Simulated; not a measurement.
# O_i in GaN: formation energy and charge states

An O interstitial, placed in a void of the lattice (O_i) in GaN (P6₃mc), in a supercell of 72 atoms. The total energies were computed with r²SCAN. Formation energies are given with chemical potentials of the pure elements. The solid line is the lowest formation energy, dotted lines continue each charge state, and the slope is the charge.

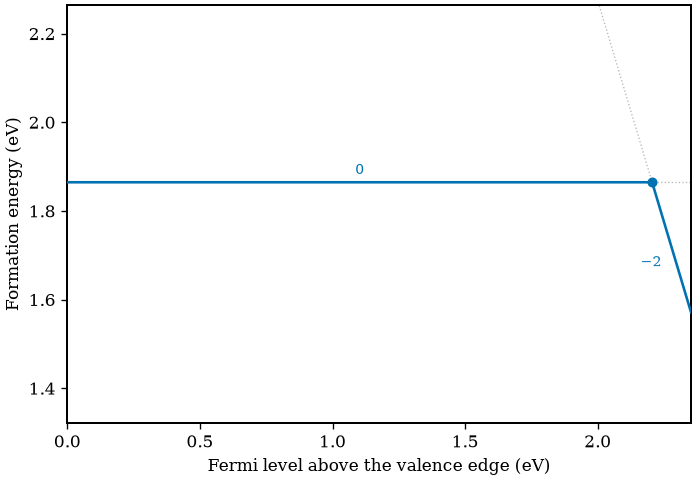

From the valence edge to the conduction edge the lowest charge state goes 0 → −2. The transition level is ε(0/−2) = 2.21 eV, counted from the valence edge. −1 is never the lowest state: the defect goes from 0 straight to −2, which is called negative-U behaviour. ε(0/−2) lies so close to a band edge that a cell of 72 atoms can't tell it from a shallow level.

```
charge state  formation energy at the valence edge (eV)  at the conduction edge (eV)
           0                                       1.86                         1.86
          −1                                       4.85                         2.50
          −2                                       6.27                         1.57
```

Charge states from 0 to −2 were run. Only this site was run; in some charge states another one may be lower. The corrections for finite cell size reach 0.61 eV. The gap is 2.35 eV in r²SCAN, as a rule still less than the measured one. O is taken from the pure element. If one of its compounds is more stable under these conditions, the defect costs more, by the same amount in every charge state.

Measured cost of this study's runs, whether or not they are used above, all on 4 threads of Arm Neoverse V1, shared host:

| run | level | formula | atoms | charge | k-mesh | cutoff | runs | wall time |
| --- | --- | --- | --- | --- | --- | --- | --- | --- |
| relaxation of atoms | r2SCAN | Ga36N36O | 73 | -2 | 1×1×1 | 500 eV | 1 | 5.6 min |
| relaxation of atoms | r2SCAN, spin-polarised | Ga36N36O | 73 | -1 | 1×1×1 | 500 eV | 1 | 20 min |
| relaxation of atoms | r2SCAN | Ga36N36O | 73 | 0 | 1×1×1 | 500 eV | 1 | 8.7 min |
| relaxation of atoms and bands | r2SCAN | GaN | 4 | 0 | 3×3×2 | 500 eV | 1 | 7.6 s |
| SCF, from a saved state | r2SCAN | Ga36N36O | 73 | -2 | 2×2×2 | 500 eV | 1 | 3.6 min |
| SCF, from a saved state | r2SCAN | Ga36N36O | 73 | 0 | 2×2×2 | 500 eV | 3 | 3.7 to 4.6 min each |
| SCF and fields at the nuclei, from a saved state | r2SCAN, spin-polarised | Ga36N36O | 73 | -1 | 2×2×2 | 500 eV | 1 | 9 min |
| SCF and bands | r2SCAN | GaN | 4 | 0 | 6×6×4 | 500 eV | 1 | 6 s |
| place-levels (post-processing) | r2SCAN | Ga36N36O | 73 | 0 | – | – | 1 | 0.41 s |

Each time is that of one step. Some steps read the files of earlier runs, which need not all be listed here.
